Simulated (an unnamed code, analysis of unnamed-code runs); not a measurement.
# A hop of H in BaZrO3 (I4/mcm), charge +1, part 2 of 2

Wanted: path and barrier of a jump of H in BaZrO3 (I4/mcm) at charge +1. The case: H transfer from O to O, in a cell of 40 host atoms with 1 H put in.

unnamed code; plane-wave PAW DFT, PBEsol; nudged elastic band between two relaxed defect structures at fixed charge in a uniform background.

So far: The starting structure; Relaxation of the start point, charge +1; Relaxation of the end point, charge +1.

## 4. Nudged elastic band, charge +1

3 movable images are laid between the ends on a pair-potential path, which keeps atoms from colliding in the first guess. Each image feels the true force across the path and a spring force along it. The highest image is set to climb to the top of the path.

This step: plane-wave PAW DFT, PBEsol; nudged elastic band between two relaxed defect structures at fixed charge in a uniform background.

The input, qp1_c40k1s.neb/input.yaml:

```yaml
crystal:
  lattice:
    - [5.89717351, 5.89717351, 0.0]
    - [-5.89717351, 5.89717351, 0.0]
    - [0.0, 0.0, 8.38025348]
  atoms:
    - { symbol: Ba, position: [0.24302847, 0.25179284, 0.24472948] }
    - { symbol: Ba, position: [0.24828818, 0.75083594, 0.75464321] }
    - { symbol: Ba, position: [0.75061456, 0.24955999, 0.75317777] }
    - { symbol: Ba, position: [0.75713632, 0.74732213, 0.2305267] }
    - { symbol: Ba, position: [0.24405635, 0.25129467, 0.75463058] }
    - { symbol: Ba, position: [0.24851338, 0.75017503, 0.24520814] }
    - { symbol: Ba, position: [0.75116695, 0.24893222, 0.24687016] }
    - { symbol: Ba, position: [0.75811909, 0.74696745, 0.76974368] }
    - { symbol: Zr, position: [0.00025115, 0.00135161, -7.141e-05] }
    - { symbol: Zr, position: [-0.00179737, 0.50104155, 0.49998163] }
    - { symbol: Zr, position: [0.48803522, 0.01556103, 0.49976951] }
    - { symbol: Zr, position: [0.49904747, 0.49960618, -0.00017954] }
    - { symbol: Zr, position: [-0.00518416, -0.00300927, 0.49984166] }
    - { symbol: Zr, position: [0.00132309, 0.49792227, -5.978e-05] }
    - { symbol: Zr, position: [0.49801188, 0.00178299, -0.000127] }
    - { symbol: Zr, position: [0.49979859, 0.49523016, 0.49983014] }
    - { symbol: O, position: [-0.00314315, -0.001631, 0.7498666] }
    - { symbol: O, position: [-0.00080451, 0.49846057, 0.24980627] }
    - { symbol: O, position: [0.49230664, 0.00185365, 0.25125649] }
    - { symbol: O, position: [0.49824813, 0.50211027, 0.74872916] }
    - { symbol: O, position: [-0.00085856, 0.00061221, 0.24990965] }
    - { symbol: O, position: [0.00134949, 0.50059323, 0.75007241] }
    - { symbol: O, position: [0.49442945, 0.00608096, 0.74848306] }
    - { symbol: O, position: [0.50072175, 0.50593352, 0.25112604] }
    - { symbol: O, position: [0.46493817, 0.2544015, 0.49772655] }
    - { symbol: O, position: [0.48614222, 0.75116099, -0.00192573] }
    - { symbol: O, position: [0.98354412, 0.24979537, -0.00106275] }
    - { symbol: O, position: [0.96320697, 0.74840807, 0.49871624] }
    - { symbol: O, position: [0.02393545, 0.24825298, 0.5008832] }
    - { symbol: O, position: [0.01165823, 0.74956694, 0.00075021] }
    - { symbol: O, position: [0.51664026, 0.25140624, 0.00187517] }
    - { symbol: O, position: [0.54721257, 0.75518244, 0.5021099] }
    - { symbol: O, position: [0.24965247, 0.48356711, 0.00073712] }
    - { symbol: O, position: [0.24752646, 0.96340425, 0.50054002] }
    - { symbol: O, position: [0.74788994, 0.46982831, 0.5006844] }
    - { symbol: O, position: [0.74873101, 0.98476647, 0.00082112] }
    - { symbol: O, position: [0.24813663, 0.01688146, -0.00093072] }
    - { symbol: O, position: [0.25215475, 0.53786737, 0.4993554] }
    - { symbol: O, position: [0.74216173, 0.01491539, 0.49866476] }
    - { symbol: O, position: [0.75046004, 0.51480846, -0.00085048] }
    - { symbol: H, position: [0.65633754, 0.80306215, 0.50032597] }
total_charge: 1
basis:
  ecutwfc: 420
  xc_grid: 2
hamiltonian:
  xc: pbesol
kpoints:
  mp_grid: { grid: [1, 1, 1], shift: [0.25, 0.25, 0.25] }
scf:
  occupations: { method: fixed }
  max_iter: 100
output:
  forces: true
neb:
  images: 3
  f_tol: 0.04
  climbing: true
  initial_path: idpp
  max_iterations: 45
  order_check: false
  final_atoms:
    - { symbol: Ba, position: [0.24865012, 0.25566888, 0.24532983] }
    - { symbol: Ba, position: [0.24860874, 0.74664048, 0.75834684] }
[... 1 atom line left out ...]
    - { symbol: Ba, position: [0.74846863, 0.74339115, 0.23575821] }
[... 3 atom lines left out ...]
    - { symbol: Ba, position: [0.7494829, 0.74374197, 0.76390314] }
[... 2 atom lines left out ...]
    - { symbol: Zr, position: [0.48504341, 0.00210796, 0.50026835] }
[... 1 atom line left out ...]
    - { symbol: Zr, position: [0.01272877, 0.00180906, 0.50022448] }
[... 2 atom lines left out ...]
    - { symbol: Zr, position: [0.5014514, 0.50416296, 0.5001982] }
[... 2 atom lines left out ...]
    - { symbol: O, position: [0.4944572, 0.00137525, 0.25155369] }
[... 3 atom lines left out ...]
    - { symbol: O, position: [0.4997637, 0.00133124, 0.74864186] }
[... 4 atom lines left out ...]
    - { symbol: O, position: [0.95404624, 0.75436681, 0.49938759] }
[... 3 atom lines left out ...]
    - { symbol: O, position: [0.54398785, 0.75462281, 0.50013641] }
[... 1 atom line left out ...]
    - { symbol: O, position: [0.24890257, 0.95789747, 0.50219508] }
[... 4 atom lines left out ...]
    - { symbol: O, position: [0.74891732, 0.01994519, 0.49759907] }
[... 1 atom line left out ...]
    - { symbol: H, position: [0.74795664, 0.90101916, 0.4988675] }
```

Command:

```sh
dft run input.yaml --threads 32 --pin off --max-ram 84787MiB --backend cuda --events-out ev --progress --plain --runs-dir out --max-vram 78GiB
```

Numbers of over 12 decimals in the logs are rounded to 6 here.

The program printed:

```text
[...]
Warning: neb: disabling space-group detection — the band's intermediate images generally break the endpoint symmetry, so the full k-mesh is solved, and no spatial operation symmetrises the density, except that a semilocal band can use its path's symmetry [...]
[...]
parallel-image band execution: 3 concurrent image workers
NEB image 0
[...]
Crystal: 41 atoms, lattice volume = 582.874 Å³
Basis set: ecut = 420 eV, 11397 PW (Γ), exchange–correlation on 120×120×120 points (8 copies of the dense FFT grid, shifted against one another)
Bands: 201, of which v1, the nominal top of the filled ones, is band 160 counted from 1 (159 counted from 0)
Symmetry: 1 space group operations
k-points: 1
[...]
SCF iter   1: F=—  HF=-93491.029299 eV  |F-HF|=—  |Δ(HF+E_count)|=         —  Δρ=1.14e-2  dr2=7.15e-1  ethr=1.77e-3  ⟨swp⟩=5.0  Hψ=675  notcnv=0  defer=36
[...]
SCF iter   2: F=—  HF=-93490.872193 eV  |F-HF|=—  |Δ(HF+E_count)|=   1.57e-1  Δρ=4.21e-3  dr2=6.24e-2  ethr=2.23e-4  ⟨swp⟩=2.0  Hψ=324  notcnv=0  defer=38
[...]
SCF iter   9: F=-93490.858561 eV  HF=-93490.858561 eV  |F-HF|=2.05e-8  |Δ(HF+E_count)|=   1.85e-8  Δρ=2.52e-6  dr2=3.15e-8  ethr=3.13e-11  ⟨swp⟩=4.0  Hψ=685  notcnv=0
SCF 1 converged in 9 iterations: F = -93490.858561 eV  dr2 = 3.15e-8
[...]
NSCF: frozen V_eff on 1 k-points
NEB image 4
[...]
SCF 2 converged in 8 iterations: F = -93490.946113 eV  dr2 = 6.42e-8
[...]
NEB end point (image 0): max|allowed force component| = 1.769e-2 eV/Å (the criterion of neb.relax_end_points is 1.000e-2)
[...]
SCF 3 converged in 9 iterations: F = -93490.267744 eV  dr2 = 4.47e-8
[...]
SCF 5 converged in 9 iterations: F = -93490.437104 eV  dr2 = 5.26e-8
[...]
SCF 7 converged in 9 iterations: F = -93490.392364 eV  dr2 = 1.74e-8
[...]
SCF 9 converged in 9 iterations: F = -93490.607756 eV  dr2 = 3.89e-8
[...]
SCF 11 converged in 9 iterations: F = -93490.553491 eV  dr2 = 7.82e-8
[...]
SCF 13 converged in 9 iterations: F = -93490.705627 eV  dr2 = 1.27e-8
[...]
SCF 15 converged in 8 iterations: F = -93490.794019 eV  dr2 = 4.98e-9
[...]
SCF 17 converged in 8 iterations: F = -93490.902635 eV  dr2 = 4.81e-9
[...]
SCF 19 converged in 9 iterations: F = -93490.709110 eV  dr2 = 6.27e-9
[...]
SCF 21 converged in 7 iterations: F = -93490.820590 eV  dr2 = 7.97e-8
[...]
SCF 23 converged in 6 iterations: F = -93490.900762 eV  dr2 = 9.75e-8
[...]
SCF 25 converged in 7 iterations: F = -93490.717252 eV  dr2 = 1.90e-8
[...]
SCF 27 converged in 6 iterations: F = -93490.824222 eV  dr2 = 8.27e-9
[...]
SCF 29 converged in 6 iterations: F = -93490.901985 eV  dr2 = 2.98e-8
[...]
SCF 31 converged in 7 iterations: F = -93490.719487 eV  dr2 = 1.01e-8
[...]
SCF 33 converged in 6 iterations: F = -93490.827201 eV  dr2 = 6.29e-9
[...]
SCF 35 converged in 5 iterations: F = -93490.900442 eV  dr2 = 6.32e-8
[...]
this run last wrote the band of iteration 11 to <dir>
--- NEB band (5 images, 11 band iterations, 267 SCF iterations) ---
  forward barrier  = 0.138592 eV
  backward barrier = 0.226144 eV
  climbing image's point = of an order that was not read
  energies are F+E_penalty+E_count in eV, relative to image 0
  image     s (Å)  Δ vs image 0  max|band force component| (eV/Å)
      0    0.0000      0.000000                                 —
      1    0.2953      0.031360                          1.734e-2
  *   2    0.5906      0.138592                          1.837e-2
      3    1.0302     -0.041880                          1.564e-2
      4    1.4698     -0.087552                                 —
  climbing-image geometry (image 2):
  cell:  # Å, volume = 582.8744 Å³
    - [5.89717351, 5.89717351, 0.0]
    - [-5.89717351, 5.89717351, 0.0]
    - [0.0, 0.0, 8.38025348]
  atoms:
    - { symbol: Ba, position: [0.245178, 0.254683, 0.244246] }
    - { symbol: Ba, position: [0.247210, 0.748767, 0.755881] }
    - { symbol: Ba, position: [0.749442, 0.250437, 0.753609] }
    - { symbol: Ba, position: [0.755884, 0.746568, 0.234875] }
    - { symbol: Ba, position: [0.246195, 0.254621, 0.755909] }
    - { symbol: Ba, position: [0.247696, 0.748191, 0.244265] }
    - { symbol: Ba, position: [0.749846, 0.249983, 0.247139] }
    - { symbol: Ba, position: [0.756435, 0.745917, 0.764989] }
    - { symbol: Zr, position: [-0.000634, 0.001123, -4.021223474760239e-5] }
    - { symbol: Zr, position: [0.000587, 0.499203, 0.500120] }
    - { symbol: Zr, position: [0.480572, 0.015315, 0.499983] }
    - { symbol: Zr, position: [0.499825, 0.500939, 0.000130] }
    - { symbol: Zr, position: [-0.001172, -0.005249, 0.499923] }
    - { symbol: Zr, position: [0.000495, 0.498123, 0.000103] }
    - { symbol: Zr, position: [0.497438, 0.002024, 1.4489790421212696e-5] }
    - { symbol: Zr, position: [0.505088, 0.505342, 0.500071] }
    - { symbol: O, position: [-0.004404, -0.001399, 0.749272] }
    - { symbol: O, position: [0.000247, 0.497093, 0.249753] }
    - { symbol: O, position: [0.489468, 0.006326, 0.251480] }
    - { symbol: O, position: [0.500073, 0.506436, 0.749144] }
    - { symbol: O, position: [-0.002235, 0.000182, 0.250466] }
    - { symbol: O, position: [0.002776, 0.498539, 0.750338] }
    - { symbol: O, position: [0.491841, 0.008169, 0.748335] }
    - { symbol: O, position: [0.502720, 0.507667, 0.251005] }
    - { symbol: O, position: [0.477998, 0.255571, 0.499022] }
    - { symbol: O, position: [0.484766, 0.752212, -0.000798] }
    - { symbol: O, position: [0.983589, 0.249766, -0.000869] }
    - { symbol: O, position: [0.975105, 0.745914, 0.499001] }
    - { symbol: O, position: [0.020090, 0.244475, 0.500573] }
    - { symbol: O, position: [0.013570, 0.749367, 0.000733] }
    - { symbol: O, position: [0.515649, 0.252719, 0.000725] }
    - { symbol: O, position: [0.560938, 0.760773, 0.501406] }
    - { symbol: O, position: [0.250156, 0.484044, 0.001090] }
    - { symbol: O, position: [0.246163, 0.962455, 0.500509] }
    - { symbol: O, position: [0.751631, 0.469018, 0.501242] }
    - { symbol: O, position: [0.747677, 0.985908, 0.000866] }
    - { symbol: O, position: [0.247309, 0.017918, -0.000985] }
    - { symbol: O, position: [0.254736, 0.529979, 0.499186] }
    - { symbol: O, position: [0.741335, -0.010630, 0.497886] }
    - { symbol: O, position: [0.750634, 0.513406, -0.000979] }
    - { symbol: H, position: [0.673396, 0.855831, 0.499771] }
```

The job ended after 6.9 s (1 × NVIDIA GB200 with 32 threads of Arm Neoverse V2, shared host; peak memory 1.5 GiB; 30 s of CPU time).

Reading the cycles: dr2 is the Hartree energy of the density residual (eV), the measure of convergence; HF is the Harris–Foulkes estimate of the energy, which meets the free energy F at convergence.

Images along the path:

| image | path (Å) | energy (eV) | H41: x, y, z (Å) |
| --- | --- | --- | --- |
| 0 | 0.000 | 0.0000 | -0.865, 8.606, 4.193 |
| 1 | 0.295 | 0.0314 | -0.992, 8.781, 4.189 |
| 2 | 0.591 | 0.1386 | -1.076, 9.018, 4.188 |
| 3 | 1.030 | -0.0419 | -1.038, 9.406, 4.185 |
| 4 | 1.470 | -0.0876 | -0.903, 9.724, 4.181 |

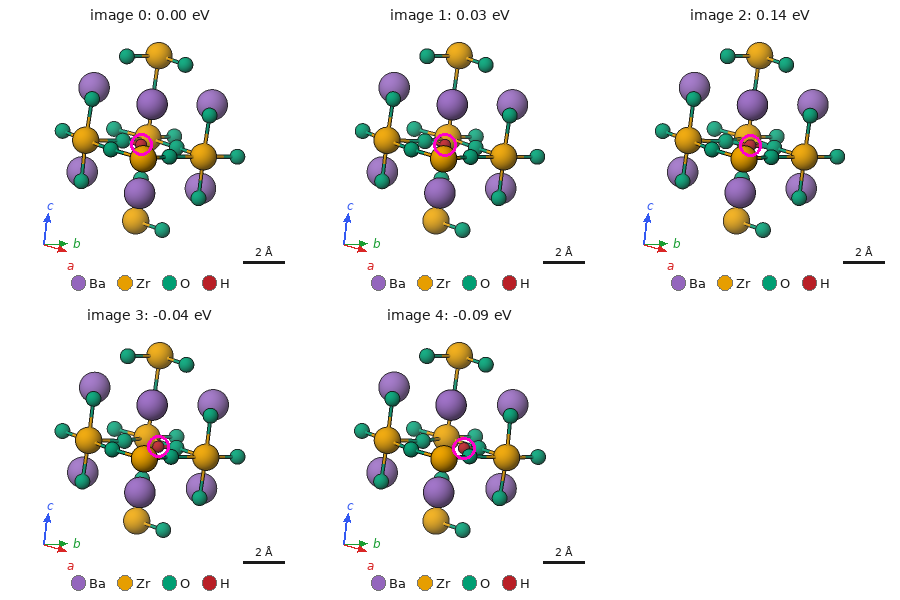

Images along the path; H41 is ringed.

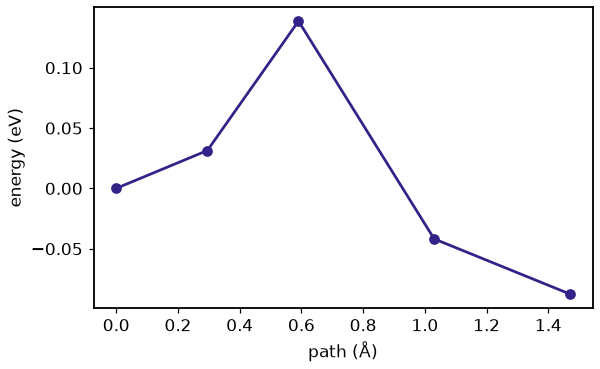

Energy along the path.

Numbers from this step:

```yaml
free_energy: -93490.7200 eV
barrier_forward: 0.1386 eV
barrier_backward: 0.2261 eV
end_less_start: -0.08755 eV
hop_length: 1.119 Å
```

Track of the atom that was set to move:

| image | x (Å) | y (Å) | z (Å) | nearest neighbour | distance (Å) |
| --- | --- | --- | --- | --- | --- |
| 0 | -0.865 | 8.606 | 4.193 | O | 0.994 |
| 1 | -0.992 | 8.781 | 4.189 | O | 1.032 |
| 2 | -1.076 | 9.018 | 4.188 | O | 1.228 |
| 3 | -1.038 | 9.406 | 4.185 | O | 1.015 |
| 4 | -0.903 | 9.724 | 4.181 | O | 0.992 |

The band met its tolerance of 0.04 eV/Å after 11 iterations, with image 2 on top (the start counts as 0). H41, which moves farthest between the ends, has 1 O at 0.99 Å nearest at the start and 2 O at 1.23 to 1.25 Å at the top.

## 5. Single point at the top of the path, PBEsol

A single point at the top of the band gives the levels near the gap and the populations there.

This step: plane-wave PAW DFT, PBEsol; single point of a defect supercell on a structure of the PBEsol path.

The input, qp1_c40k1s.top.probe/input.yaml:

```yaml
crystal:
  lattice:
    - [5.89717351, 5.89717351, 0.0]
    - [-5.89717351, 5.89717351, 0.0]
    - [0.0, 0.0, 8.38025348]
  atoms:
    - { symbol: Ba, position: [0.2451781, 0.25468286, 0.24424638] }
    - { symbol: Ba, position: [0.24720952, 0.74876695, 0.75588102] }
[... 1 atom line left out ...]
    - { symbol: Ba, position: [0.75588412, 0.74656796, 0.23487451] }
[... 3 atom lines left out ...]
    - { symbol: Ba, position: [0.75643477, 0.7459173, 0.76498897] }
[... 2 atom lines left out ...]
    - { symbol: Zr, position: [0.48057159, 0.015315, 0.49998275] }
[... 1 atom line left out ...]
    - { symbol: Zr, position: [-0.0011716, -0.00524884, 0.49992348] }
[... 2 atom lines left out ...]
    - { symbol: Zr, position: [0.50508831, 0.50534151, 0.5000714] }
[... 2 atom lines left out ...]
    - { symbol: O, position: [0.48946796, 0.00632613, 0.25148041] }
[... 3 atom lines left out ...]
    - { symbol: O, position: [0.49184119, 0.00816925, 0.74833535] }
[... 4 atom lines left out ...]
    - { symbol: O, position: [0.97510486, 0.7459138, 0.49900069] }
[... 3 atom lines left out ...]
    - { symbol: O, position: [0.56093844, 0.76077325, 0.501406] }
[... 1 atom line left out ...]
    - { symbol: O, position: [0.24616336, 0.9624554, 0.50050913] }
[... 4 atom lines left out ...]
    - { symbol: O, position: [0.74133463, -0.01062972, 0.49788593] }
[... 1 atom line left out ...]
    - { symbol: H, position: [0.67339568, 0.85583107, 0.49977088] }
total_charge: 1
basis:
  ecutwfc: 420
  xc_grid: 2
hamiltonian:
  xc: pbesol
kpoints:
  mp_grid: { grid: [1, 1, 1], shift: [0.25, 0.25, 0.25] }
scf:
  occupations: { method: fixed }
  max_iter: 100
output:
  forces: true
  eigenvalues: true
  eigenstates: { localisation: true }
  populations: true
  write_density: true
  write_potential: true
  volumetric_format: npy
  elf: true
checkpoint:
  write: "../qp1_c40k1s.top.probe.run"
  compress: false
  write_wavefunctions: false
  write_every: 100000
```

The program printed:

```text
[...]
device memory: the entry about to start is reckoned to put 3.5 GiB on a device that reports 181.8 GiB free (of which the cap on the GPU budget leaves the run 78.0 GiB)
GPU FFT provider: cuFFT
GPU libraries: cuBLAS 13.8.1, cuFFT 12.4.0, cuSOLVER 12.3.2
GPU matrix products: emulated (plane waves: as basis.precision tells), large ones in fixed point in workspaces of 1.00 GiB
Crystal: 41 atoms, lattice volume = 582.874 Å³
Basis set: ecut = 420 eV, 11397 PW (Γ), exchange–correlation on 120×120×120 points (8 copies of the dense FFT grid, shifted against one another)
Bands: 201, of which v1, the nominal top of the filled ones, is band 160 counted from 1 (159 counted from 0)
Symmetry: 1 space group operations
[...]
k-points: 1
[...]
GPU buffer pool allocated for 216000 grid points (all kernels)
GPU transforms: local potential and band sums: pruned to the plane-wave sphere, on 60×60×60
[...]
atom  23  O      0.00534611    -0.00112019    -0.00185087
  [... 4 atoms left out ...]
  atom  28  O      0.00229943     0.00363210    -0.00298453
  [... 3 atoms left out ...]
  atom  32  O     -0.00389785     0.01183800    -0.00650415
  [... 6 atoms left out ...]
  atom  39  O      0.00968110    -0.01771239     0.00430062
  [... 1 atom left out ...]
  atom  41  H     -0.01181443     0.00185513    -0.00216155
  max |Σ_I F_I| component: 3.15e-5 eV/Å
--- Band table (eV) ---
[...]
--- Löwdin populations: 41 sites ---
  site symbol       q [e]
     0     Ba      8.1981
     1     Ba      8.2015
  [... 1 atom left out ...]
     3     Ba      8.1947
  [... 3 atoms left out ...]
     7     Ba      8.1950
  [... 2 atoms left out ...]
    10     Zr     10.7956
  [... 1 atom left out ...]
    12     Zr     10.7770
  [... 5 atoms left out ...]
    18      O      6.8438
  [... 3 atoms left out ...]
    22      O      6.8450
  [... 4 atoms left out ...]
    27      O      6.8241
  [... 3 atoms left out ...]
    31      O      6.8311
  [... 6 atoms left out ...]
    38      O      6.8141
  [... 1 atom left out ...]
    40      H      0.7127
  spilling = 0.009645 (of n_electrons = 320.000000)
[key lines of the parts left out:]
SCF converged after 8 iterations
Free energy (F): -93490.719969 eV
Fermi energy:    9.614193 eV
```

It took 1.7 s on 1 × NVIDIA GB200 with 32 threads; peak memory 1.2 GiB; 4.5 s of CPU time.

Numbers from this step:

* free energy: -93490.7200 eV

States next to the filling edge at the first k-point, on the run's own zero (eigenstates.tsv). The participation number counts the atoms that a state is spread over, of 41; bands count from 0.

| spin | band | energy (eV) | occupation | participation | largest share on | share |
| --- | --- | --- | --- | --- | --- | --- |
| both | 154 | 9.412 | 2.00 | 11.2 | O35 | 0.18 |
| both | 155 | 9.456 | 2.00 | 18.6 | O23 | 0.11 |
| both | 156 | 9.531 | 2.00 | 19.1 | O31 | 0.08 |
| both | 157 | 9.565 | 2.00 | 16.2 | O37 | 0.11 |
| both | 158 | 9.601 | 2.00 | 19.4 | O22 | 0.09 |
| both | 159 | 9.614 | 2.00 | 14.6 | O18 | 0.10 |
| both | 160 | 13.606 | 0.00 | 21.6 | Zr11 | 0.10 |
| both | 161 | 13.717 | 0.00 | 20.5 | Zr14 | 0.09 |
| both | 162 | 13.729 | 0.00 | 21.1 | Zr14 | 0.10 |
| both | 163 | 13.887 | 0.00 | 19.0 | Zr11 | 0.09 |
| both | 164 | 13.901 | 0.00 | 18.6 | Zr14 | 0.09 |

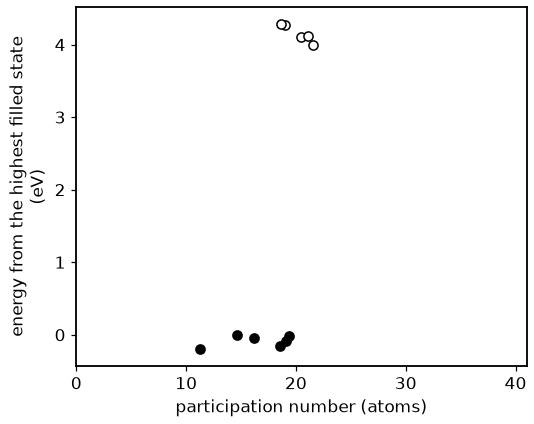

States next to the filling edge at the first k-point: energy against spread. Filled marks are occupied, open marks empty.

Under PBEsol at one point at (¼, ¼, ¼), the highest filled state is spread over 15 of 41 atoms, and the lowest empty one, 3.99 eV above it, is spread over 22 of 41 atoms.

Löwdin populations of the atoms near the centre, and their excess over far atoms of the same element, which can also hold differences between inequivalent host sites (the log counts sites from 0):

| atom | distance from the centre (Å) | electrons | excess |
| --- | --- | --- | --- |
| H41 | 0.41 | 0.713 | - |
| O32 | 1.15 | 6.831 | -0.024 |
| O39 | 1.30 | 6.814 | -0.042 |
| Zr11 | 1.68 | 10.796 | -0.013 |
| O23 | 2.61 | 6.845 | -0.011 |
| O19 | 2.61 | 6.844 | -0.012 |
| Ba4 | 2.70 | 8.195 | -0.005 |
| Ba8 | 2.70 | 8.195 | -0.004 |

The distance between the highest filled and the lowest empty level goes from 4.00 eV at the start to 3.99 eV at the top.

## 6. Results

```
barrier forward                         : 0.14 eV
barrier backward                        : 0.23 eV
end less start                          : -0.09 eV
hop length                              : 1.12 Å
band iterations, as the log counts them : 11
```

**Reading.** The top of the band lies 0.14 eV above the start and 0.23 eV above the end. For hydrogen, zero-point energy and tunnelling change the rate much, so no rate follows from this barrier alone. The order of the top as a saddle was not checked for all atoms, so a bent path could be lower. No image-charge correction is applied; it largely cancels along a path if the charge stays localised alike. Limits: one k-point off the zone centre stands for the whole zone; periodic copies of the defect are only 8.3 Å apart; spin–orbit coupling, which can matter with heavy atoms, is left out.

[Logs are printed without paths, hosts, clocks, repeated set-up lines and the standing remarks that a program may print on its own settings, such as how far it seeks lower states.]

[Hosts, paths, dates, database ids (printed as entryN), source tags and the programs' standing remarks are cut or masked in the printed files.]
